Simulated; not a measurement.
# Simulated XPS, UPS and emission spectra of SnI2O6F2, part 2 of 3

Aim: the valence spectrum of SnI2O6F2 from He I to hard X-rays, and which orbitals make each feature. Spin–orbit coupling is left out of the bands throughout.

DFT, PBEsol, plane-wave PAW, default files, scalar-relativistic (the session's first sound run).

So far: Set-up; The base run.

## Step 2: The base run (continued)

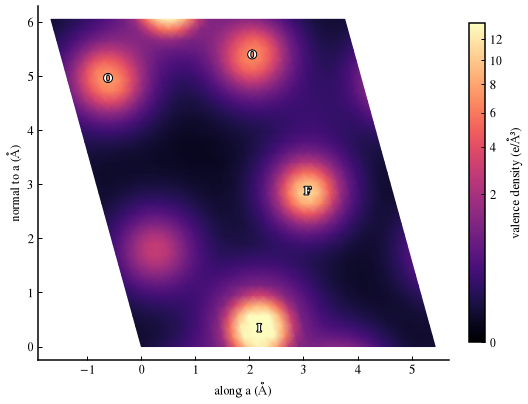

Valence density in the ac plane at fractional y = 0.245, with atoms of I and F and O within 0.2 Å of it. It is the smooth field of the valence electrons, not physical close to the nuclei. The colour scale is stretched toward low values.

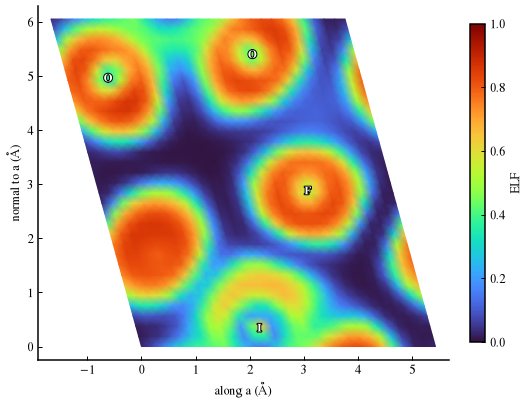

ELF in the ac plane at fractional y = 0.245, with atoms of I and F and O within 0.2 Å of it. It is the smooth field of the valence electrons, not physical close to the nuclei.

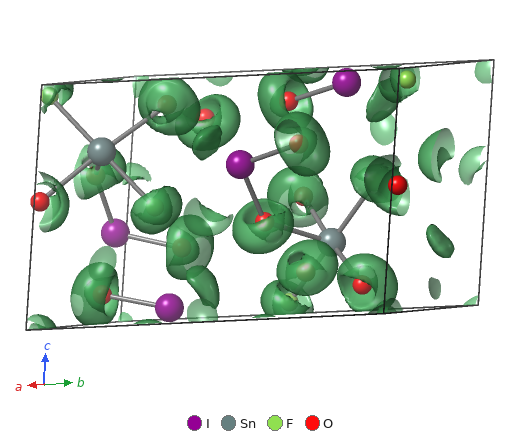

Surface of ELF = 0.8. Bonds to atoms that aren't drawn are left out.

Recipe: projected DOS times atomic cross section and asymmetry factor (linear light, 0° from the polarisation), occupied states only, Fermi edge at 300 K, a Lorentzian width of 0.05 eV growing by 0.05 eV per eV of binding energy, and a resolution of 0.45 eV. Curves are cut 10 eV under the photon energy, above any shell that the free atom's threshold puts out of reach, or at the lower edge of the window: 9.3 eV at 21.2 eV, 23.6 eV at 40.8 eV, 23.6 eV at 1486.7 eV and 23.6 eV at 5414.7 eV. Matrix elements of the solid and inelastic losses aren't modelled, nor non-dipole terms, which matter above 3 keV.

How the area divides among the shells (%):

| shell | 21.2 eV | 40.8 eV | 1486.7 eV | 5414.7 eV |
| --- | --- | --- | --- | --- |
| F 2s | 0.0 | 1.5 | 9.9 | 10.2 |
| F 2p | 16.0 | 21.8 | 1.4 | 0.3 |
| I 5s | 0.0 | 0.3 | 6.3 | 20.5 |
| I 5p | 11.5 | 1.4 | 7.1 | 15.3 |
| O 2s | 0.0 | 7.1 | 19.0 | 17.9 |
| O 2p | 71.7 | 60.5 | 1.8 | 0.4 |
| Sn 5s | 0.0 | 0.1 | 1.0 | 3.1 |
| Sn 5p | 0.7 | 0.1 | 0.9 | 1.7 |
| Sn 4d | 0.0 | 7.2 | 52.3 | 30.3 |

Cross sections used, in Mb an electron:

| shell | 21.2 eV | 40.8 eV | 1486.7 eV | 5414.7 eV |
| --- | --- | --- | --- | --- |
| F 2s | - | 0.25 | 0.0014 | 4.0e-5 |
| F 2p | 2.0 | 1.6 | 1.3e-4 | 1.0e-6 |
| I 5s | - | 0.050 | 9.6e-4 | 8.5e-5 |
| I 5p | 1.9 | 0.19 | 7.5e-4 | 4.8e-5 |
| O 2s | - | 0.40 | 9.4e-4 | 2.4e-5 |
| O 2p | 2.7 | 1.6 | 6.3e-5 | 4.6e-7 |
| Sn 5s | 0.0091 | 0.048 | 6.1e-4 | 5.4e-5 |
| Sn 5p | 0.64 | 0.081 | 3.7e-4 | 2.2e-5 |
| Sn 4d | - | 1.2 | 0.0037 | 7.0e-5 |

At this level the gap is 3.52 eV on the path.

## Step 3: With LDA

This step: DFT, LDA, plane-wave PAW, default files, scalar-relativistic.

The run is repeated with LDA on the same cell, to see how much the levels hang on the functional.

input.yaml reads:

```yaml
crystal:
  lattice:
    - [5.436, 0.0, 0.0]
    - [0.0, 9.91, 0.0]
    - [-1.6721850919, 0.0, 6.0543173041]
  atoms:
    - { symbol: I, position: [0.80788, 0.52035, 0.63372] }
    - { symbol: I, position: [0.19212, 0.02035, 0.36628] }
    - { symbol: I, position: [0.58269, 0.74455, 0.94551] }
    - { symbol: I, position: [0.41731, 0.24455, 0.05449] }
    - { symbol: Sn, position: [0.19466, 0.62865, 0.28763] }
    - { symbol: Sn, position: [0.80534, 0.12865, 0.71237] }
    - { symbol: F, position: [0.1011, 0.4967, 0.0487] }
    - { symbol: F, position: [0.8989, 0.9967, 0.9513] }
    - { symbol: F, position: [0.2881, 0.7631, 0.5265] }
    - { symbol: F, position: [0.7119, 0.2631, 0.4735] }
    - { symbol: O, position: [0.5238, 0.5695, 0.8787] }
    - { symbol: O, position: [0.4762, 0.0695, 0.1213] }
    - { symbol: O, position: [0.5338, 0.5268, 0.3901] }
    - { symbol: O, position: [0.4662, 0.0268, 0.6099] }
    - { symbol: O, position: [0.3485, 0.7632, 0.1102] }
    - { symbol: O, position: [0.6515, 0.2632, 0.8898] }
    - { symbol: O, position: [0.8614, 0.7376, 0.1822] }
    - { symbol: O, position: [0.1386, 0.2376, 0.8178] }
    - { symbol: O, position: [0.8615, 0.695, 0.7076] }
    - { symbol: O, position: [0.1385, 0.195, 0.2924] }
    - { symbol: O, position: [0.0485, 0.5033, 0.4782] }
    - { symbol: O, position: [0.9515, 0.0033, 0.5218] }
kpoints:
  mp_grid: { grid: [4, 2, 4] }
  band_path:
    path:
      - [0.0, 0.0, 0.0]
      - [0.0, 0.5, 0.0]
      - [0.0, 0.5, 0.5]
      - [0.0, 0.0, 0.5]
      - [0.0, 0.0, 0.0]
      - [-0.5, 0.0, 0.5]
      - [-0.5, 0.5, 0.5]
      - [0.0, 0.5, 0.0]
      - [-0.5, 0.5, 0.0]
      - [-0.5, 0.0, 0.0]
    npoints: 6
scf:
  occupations: { method: fermi_dirac, width: 0.02 }
  n_extra_bands: 40
hamiltonian:
  xc: lda
  pseudopotentials: { kind: paw }
output:
  forces: true
  stress: true
  dos:
    projected:
      site_lists:
        I: [0, 1, 2, 3]
        Sn: [4, 5]
        F: [6, 7, 8, 9]
        O: [10, 11, 12, 13, 14, 15, 16, 17, 18, 19, 20, 21]
    de: 0.05
    e_range: [-36, 12]
    nscf_kmesh: { grid: [8, 4, 6] }
  fatbands: true
```

Command:

```bash
$ dft run input.yaml --threads 4 --pin off --max-ram 8192MiB --backend cpu --events-out ev --progress --plain --runs-dir out
```

Numbers of over 12 decimals in the logs are rounded to 6 here.

The log of the run:

```text
[...]
Crystal: 22 atoms, lattice volume = 326.151 Å³
Basis set: ecut = 420 eV, 6365 PW (Γ)
Bands: 138, of which v1, the nominal top of the filled ones, is band 98 counted from 1 (97 counted from 0)
Symmetry: 2 space group operations
[...]
k-points: 20 of 32
[...]
SCF iter   1: F=—  HF=-51000.582697 eV  |F-HF|=—  |Δ(HF+E_count)|=         —  Δρ=1.57e-2  dr2=6.40e-1  ethr=1.77e-3  ⟨swp⟩=6.9  Hψ=14209  notcnv=0  defer=475
[...]
SCF iter  10: F=-51000.399910 eV  HF=-51000.399910 eV  |F-HF|=7.44e-9  |Δ(HF+E_count)|=   9.02e-9  Δρ=3.34e-6  dr2=3.40e-8  ethr=5.10e-11  ⟨swp⟩=4.0  Hψ=7560  notcnv=0
SCF 1 converged in 10 iterations: F = -51000.399910 eV  dr2 = 3.40e-8
[...]
NSCF: frozen V_eff on 55 k-points
[...]
SCF converged after 10 iterations
Free energy (F): -51000.399910 eV
[...]
Internal energy: -51000.399910 eV  (E = F + TS)
E sigma→0 (E₀):  -51000.399910 eV
Fermi energy:    6.580799 eV
[...]
--- Forces (eV/Å), atoms counted from 1 ---
  atom   1  I     -0.06641469    -0.53882150     0.68144321
  atom   2  I      0.06641469    -0.53882150    -0.68144321
  atom   3  I      0.01406834     0.32998815    -0.84067285
  atom   4  I     -0.01406834     0.32998815     0.84067285
  atom   5  Sn     0.05882726     0.02183724     0.00768231
  atom   6  Sn    -0.05882726     0.02183724    -0.00768231
  atom   7  F     -0.00728022    -0.17020885    -0.23128825
  atom   8  F      0.00728022    -0.17020885     0.23128825
  atom   9  F      0.06823755     0.16421807     0.15026024
  atom  10  F     -0.06823755     0.16421807    -0.15026024
  atom  11  O      0.05315156    -0.38313741    -0.11579703
  atom  12  O     -0.05315156    -0.38313741     0.11579703
  atom  13  O     -0.31170180     0.20305825    -0.38008985
  atom  14  O      0.31170180     0.20305825     0.38008985
  atom  15  O     -0.12197988    -0.03665100     0.11234226
  atom  16  O      0.12197988    -0.03665100    -0.11234226
  atom  17  O      0.41976620    -0.09215266     0.55727555
  atom  18  O     -0.41976620    -0.09215266    -0.55727555
  atom  19  O     -0.15007814     0.45084398     0.09736160
  atom  20  O      0.15007814     0.45084398    -0.09736160
  atom  21  O      0.10581119     0.05100860    -0.09449025
  atom  22  O     -0.10581119     0.05100860     0.09449025
  max |Σ_I F_I| component: 3.43e-5 eV/Å
--- Stress (GPa, compression-positive) ---
       -1.068203      -0.000000       0.925837
       -0.000000      -0.341653       0.000000
        0.925838       0.000000      -0.859446
  P = ⅓ Tr σ = -0.7564 GPa (-7.564 kbar)
--- Band table (eV; the first three rows and the last of 20) ---
  k-point 0: bands = [... 94 lower, 4.6364, 4.6724, 4.7283, 4.7349, 8.8628, 9.0441, 9.1601, 9.2221, ... 36 higher]
  k-point 1: bands = [... 94 lower, 4.5553, 4.6122, 4.7606, 4.7863, 8.5941, 8.8284, 9.2578, 9.5198, ... 36 higher]
  k-point 2: bands = [... 94 lower, 4.5321, 4.5388, 4.7935, 4.8025, 8.2932, 8.4821, 9.3807, 9.4413, ... 36 higher]
  k-point 19: bands = [... 94 lower, 4.6118, 4.6118, 4.7000, 4.7000, 9.3546, 9.3546, 9.5775, 9.5775, ... 36 higher]
```

It took 4.6 min on 4 threads of Arm Neoverse V2, shared host; peak memory 2.6 GiB; 18 min of CPU time.

Numbers from this step:

| Property | Result |
| --- | --- |
| free energy | -51000.3999 eV |
| Fermi energy | 6.581 eV |
| pressure | -0.7564 GPa |
| gap on the k-mesh | 3.456 eV |
| share of occupied states in no projected shell | 0.0099 of the occupied states in the window |
| gap on the path | 3.456 eV |
| least direct gap on the path | 3.491 eV |

Electronic bands along the path, in eV, zero at the valence-band maximum; v1 is the highest filled band, c1 the lowest empty one:

| point | v4 | v3 | v2 | v1 | c1 | c2 | c3 | c4 |
| --- | --- | --- | --- | --- | --- | --- | --- | --- |
| Γ | -0.20 | -0.17 | -0.11 | -0.10 | 4.03 | 4.21 | 4.32 | 4.38 |
| Z | -0.20 | -0.20 | -0.09 | -0.09 | 4.17 | 4.17 | 4.35 | 4.35 |
| D | -0.28 | -0.28 | -0.04 | -0.04 | 3.53 | 3.53 | 4.57 | 4.57 |
| B | -0.30 | -0.30 | -0.04 | -0.04 | 3.46 | 3.65 | 4.54 | 4.60 |
| Γ | -0.20 | -0.17 | -0.11 | -0.10 | 4.03 | 4.21 | 4.32 | 4.38 |
| A | -0.28 | -0.17 | -0.15 | -0.13 | 4.51 | 4.59 | 4.66 | 4.68 |
| E | -0.23 | -0.23 | -0.14 | -0.14 | 4.52 | 4.52 | 4.74 | 4.74 |
| Z | -0.20 | -0.20 | -0.09 | -0.09 | 4.17 | 4.17 | 4.35 | 4.35 |
| C2 | -0.24 | -0.24 | -0.05 | -0.05 | 3.66 | 3.66 | 4.57 | 4.57 |
| Y2 | -0.29 | -0.21 | -0.07 | -0.04 | 3.68 | 3.70 | 4.52 | 4.62 |

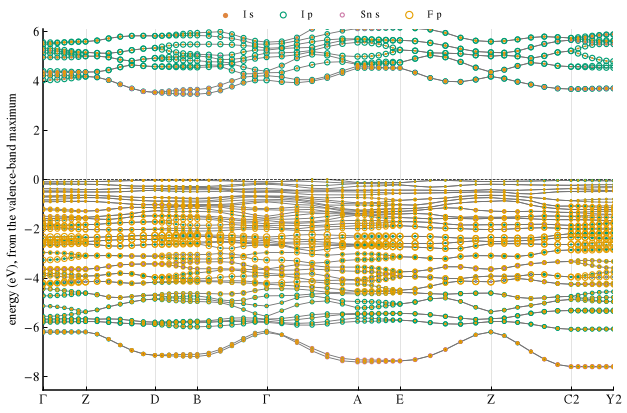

Electronic bands along the path; dots are coloured as in the legend, and their area grows with the weight.

Maxima picked by a test of local sharpness, so broad peaks and shoulders can be missing; peaks within 0.45 eV of a curve's cut are left out. Valence peaks, by row, the first 40 of 45 rows:

| photon energy (eV) | binding energy (eV) | height (% of the maximum within 13 eV) | main shell | its share (%) |
| --- | --- | --- | --- | --- |
| 21.2 | 7.196 | 8.985 | O 2p | 66.21 |
| 21.2 | 5.646 | 30.1 | O 2p | 67.4 |
| 21.2 | 4.746 | 30.54 | O 2p | 61.07 |
| 21.2 | 4.046 | 34.15 | O 2p | 48.2 |
| 21.2 | 2.496 | 57.42 | F 2p | 54.43 |
| 21.2 | 1.196 | 87.29 | O 2p | 84.24 |
| 21.2 | 0.4464 | 100 | O 2p | 94.78 |
| 60 | 19.55 | 158.3 | Sn 4d | 96.04 |
| 60 | 16.85 | 27.49 | Sn 4d | 51.94 |
| 60 | 10.85 | 7.347 | O 2p | 39.94 |
| 60 | 7.196 | 9.409 | O 2p | 62.68 |
| 60 | 5.646 | 25.46 | O 2p | 78.39 |
| 60 | 3.996 | 38.68 | F 2p | 51.46 |
| 60 | 2.446 | 76.21 | F 2p | 65.85 |
| 60 | 1.246 | 93.33 | O 2p | 76.61 |
| 60 | 0.4464 | 100 | O 2p | 93.13 |
| 150 | 20.9 | 23.75 | F 2s | 65.17 |
| 150 | 19.55 | 30.98 | Sn 4d | 39.02 |
| 150 | 16.8 | 41.96 | O 2s | 89.35 |
| 150 | 10.85 | 13.23 | O 2s | 55.65 |
| 150 | 7.196 | 11.18 | O 2p | 51.51 |
| 150 | 5.646 | 28.56 | O 2p | 68.27 |
| 150 | 3.996 | 46.93 | F 2p | 54.54 |
| 150 | 2.446 | 90.11 | F 2p | 71.6 |
| 150 | 1.396 | 97.9 | O 2p | 68.15 |
| 150 | 0.4464 | 100 | O 2p | 90.99 |
| 1487 | 19.55 | 1036 | Sn 4d | 88.34 |
| 1487 | 16.85 | 302.7 | O 2s | 57.38 |
| 1487 | 10.85 | 99.2 | I 5s | 46.4 |
| 1487 | 7.196 | 42 | I 5p | 28.44 |
| 1487 | 5.646 | 95.32 | I 5p | 58.78 |
| 1487 | 4.796 | 100 | I 5p | 50.78 |
| 1487 | 4.096 | 95.63 | I 5p | 41.85 |
| 1487 | 2.496 | 79.59 | F 2p | 47.36 |
| 1487 | 1.146 | 85.77 | O 2p | 38.8 |
| 1487 | 0.3464 | 81.21 | O 2p | 50.85 |
| 5950 | 19.55 | 360.5 | Sn 4d | 74.22 |
| 5950 | 16.85 | 137.5 | O 2s | 52.94 |
| 5950 | 10.85 | 100 | I 5s | 72.52 |
| 5950 | 7.196 | 41.41 | Sn 5s | 42.92 |

Spectra as before, but with a recipe of its own (widths, and in some runs the light), which changes peak heights and what is resolved: Gaussian 0.35 eV, Lorentzian 0.05 eV plus 0.05 times the binding energy, linear light, analyser at 54.7°, Fermi edge at 300 K; some photon energies differ too.

Side by side:

| quantity | this run | base run | difference |
| --- | --- | --- | --- |
| gap on the path (eV) | 3.4557 | 3.5154 | -0.0597 |
| least direct gap on the path (eV) | 3.4907 | 3.5489 | -0.0582 |
| gap on the k-mesh (eV) | 3.4557 | 3.5154 | -0.0597 |

One result that differs is the gap on the k-mesh, 3.46 eV against 3.52 eV.

At this level the gap is 3.46 eV on the path.

## Step 4: With r²SCAN

This step: DFT, r2SCAN, plane-wave PAW, default files, scalar-relativistic.

The run is repeated with r²SCAN on the same cell, to see how much the levels hang on the functional.

input.yaml: that of step 3 with these lines changed.

```diff
@@ -47,3 +47,3 @@
 hamiltonian:
-  xc: lda
+  xc: r2scan
   pseudopotentials: { kind: paw }
```

The log of the run:

```text
[...]
Crystal: 22 atoms, lattice volume = 326.151 Å³
Basis set: ecut = 500 eV, 8251 PW (Γ), exchange–correlation on 160×300×192 points (64 copies of the dense FFT grid, shifted against one another)
Bands: 138, of which v1, the nominal top of the filled ones, is band 98 counted from 1 (97 counted from 0)
Symmetry: 2 space group operations
[...]
k-points: 20 of 32
[...]
SCF iter   1: F=—  HF=-52231.096912 eV  |F-HF|=—  |Δ(HF+E_count)|=         —  Δρ=1.04e-2  dr2=3.58e-1  dr2_τ=1.16e0  ethr=1.77e-3  ⟨swp⟩=7.0  Hψ=13630  notcnv=0  defer=445
[...]
SCF iter   9: F=-52231.339158 eV  HF=-52231.339158 eV  |F-HF|=1.72e-8  |Δ(HF+E_count)|=   6.15e-8  Δρ=3.47e-6  dr2=3.68e-8  dr2_τ=3.53e-9  ethr=5.10e-11  ⟨swp⟩=14.7  Hψ=18049  notcnv=0
SCF 1 converged in 9 iterations: F = -52231.339158 eV  dr2 = 3.68e-8
[...]
SCF converged after 9 iterations
Free energy (F): -52231.339158 eV
[...]
Internal energy: -52231.339158 eV  (E = F + TS)
E sigma→0 (E₀):  -52231.339158 eV
Fermi energy:    6.862499 eV
[...]
--- Forces (eV/Å), atoms counted from 1 ---
  atom   1  I      0.08747063    -0.45454263     0.35954412
  atom   2  I     -0.08747063    -0.45454263    -0.35954412
  atom   3  I     -0.18998130     0.35658741    -0.51104359
  atom   4  I      0.18998130     0.35658741     0.51104359
  atom   5  Sn     0.06349070     0.03179718    -0.00269356
  atom   6  Sn    -0.06349070     0.03179718     0.00269356
  atom   7  F     -0.03892909    -0.16771536    -0.15193100
  atom   8  F      0.03892909    -0.16771536     0.15193100
  atom   9  F      0.05354666     0.07406005     0.12803562
  atom  10  F     -0.05354666     0.07406005    -0.12803562
  atom  11  O     -0.02462463    -0.23048750    -0.00960470
  atom  12  O      0.02462463    -0.23048750     0.00960470
  atom  13  O     -0.12996862     0.21550997    -0.21522756
  atom  14  O      0.12996862     0.21550997     0.21522756
  atom  15  O      0.05839559    -0.04977889    -0.00432533
  atom  16  O     -0.05839559    -0.04977889     0.00432533
  atom  17  O      0.22075893    -0.09882289     0.43077401
  atom  18  O     -0.22075893    -0.09882289    -0.43077401
  atom  19  O     -0.05877865     0.32562369    -0.02598722
  atom  20  O      0.05877865     0.32562369     0.02598722
  atom  21  O     -0.05645255    -0.00222613     0.00599130
  atom  22  O      0.05645255    -0.00222613    -0.00599130
  max |Σ_I F_I| component: 9.81e-6 eV/Å
--- Stress (GPa, compression-positive) ---
        1.494953      -0.000000       0.647657
       -0.000000       1.921431      -0.000000
        0.647655      -0.000000       1.929464
  P = ⅓ Tr σ = 1.7819 GPa (17.819 kbar)
--- Band table (eV; the first three rows and the last of 20) ---
  k-point 0: bands = [... 94 lower, 4.5323, 4.5681, 4.6594, 4.6838, 9.4189, 9.6303, 9.7774, 9.7899, ... 36 higher]
  k-point 1: bands = [... 94 lower, 4.4585, 4.5249, 4.6848, 4.7365, 9.2055, 9.4571, 9.7988, 10.0646, ... 36 higher]
  k-point 2: bands = [... 94 lower, 4.4813, 4.5043, 4.7147, 4.7467, 8.9041, 9.1189, 9.9697, 10.0382, ... 36 higher]
  k-point 19: bands = [... 94 lower, 4.5596, 4.5596, 4.6504, 4.6504, 9.9579, 9.9579, 10.0957, 10.0957, ... 36 higher]
```

The job ended after 6.7 min (4 threads; peak memory 3.5 GiB).

This step gave:

```yaml
free_energy: -52231.3392 eV
fermi_energy: 6.862 eV
pressure: 1.782 GPa
gap_on_the_k_mesh: 4.116 eV
share_of_occupied_states_in_no_projected_shell: 0.0097 of the occupied states in the window
gap_on_the_path: 4.116 eV
least_direct_gap_on_the_path: 4.157 eV
```

The electronic bands at the labelled points (eV, zero at the valence-band maximum; v1 is the highest filled band, c1 the lowest empty one):

| point | v4 | v3 | v2 | v1 | c1 | c2 | c3 | c4 |
| --- | --- | --- | --- | --- | --- | --- | --- | --- |
| Γ | -0.26 | -0.22 | -0.13 | -0.10 | 4.63 | 4.84 | 4.99 | 5.00 |
| Z | -0.25 | -0.25 | -0.11 | -0.11 | 4.79 | 4.79 | 5.00 | 5.00 |
| D | -0.29 | -0.29 | -0.06 | -0.06 | 4.20 | 4.20 | 5.22 | 5.22 |
| B | -0.31 | -0.28 | -0.07 | -0.04 | 4.12 | 4.33 | 5.18 | 5.25 |
| Γ | -0.26 | -0.22 | -0.13 | -0.10 | 4.63 | 4.84 | 4.99 | 5.00 |
| A | -0.28 | -0.20 | -0.16 | -0.10 | 5.13 | 5.25 | 5.25 | 5.28 |
| E | -0.23 | -0.23 | -0.14 | -0.14 | 5.17 | 5.17 | 5.31 | 5.31 |
| Z | -0.25 | -0.25 | -0.11 | -0.11 | 4.79 | 4.79 | 5.00 | 5.00 |
| C2 | -0.29 | -0.29 | -0.03 | -0.03 | 4.25 | 4.25 | 5.18 | 5.18 |
| Y2 | -0.34 | -0.26 | -0.06 | -0.01 | 4.27 | 4.29 | 5.13 | 5.24 |

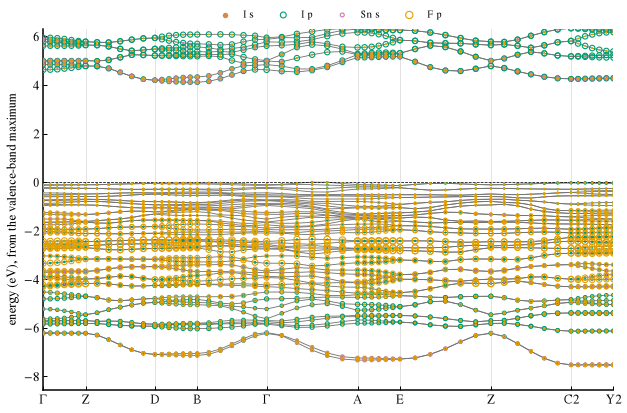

Electronic bands along the path; dots are coloured as in the legend, and their area grows with the weight.

Side by side:

| quantity | this run | base run | difference |
| --- | --- | --- | --- |
| gap on the path (eV) | 4.1162 | 3.5154 | 0.601 |
| least direct gap on the path (eV) | 4.1573 | 3.5489 | 0.608 |
| gap on the k-mesh (eV) | 4.1162 | 3.5154 | 0.601 |

The two runs differ clearly in the least direct gap on the path: 4.16 eV against 3.55 eV.

At this level the gap is 4.12 eV on the path.

(Part 2 of 3 ends here.)

[Logs are printed without paths, hosts, clocks, repeated set-up lines and the standing remarks that a program may print on its own settings, such as how far it seeks lower states.]

[Hosts, paths, dates, database ids (printed as entryN), source tags and the programs' standing remarks are cut or masked in the printed files.]

[Maps of the electrostatic potential energy from the program leave out the sawtooth potential of an applied field or a dipole correction, so their vacuum need not be flat; work functions include it.]

[Peak lists hold at most the 14 tallest peaks of each spectrum; further lines can be left out.]
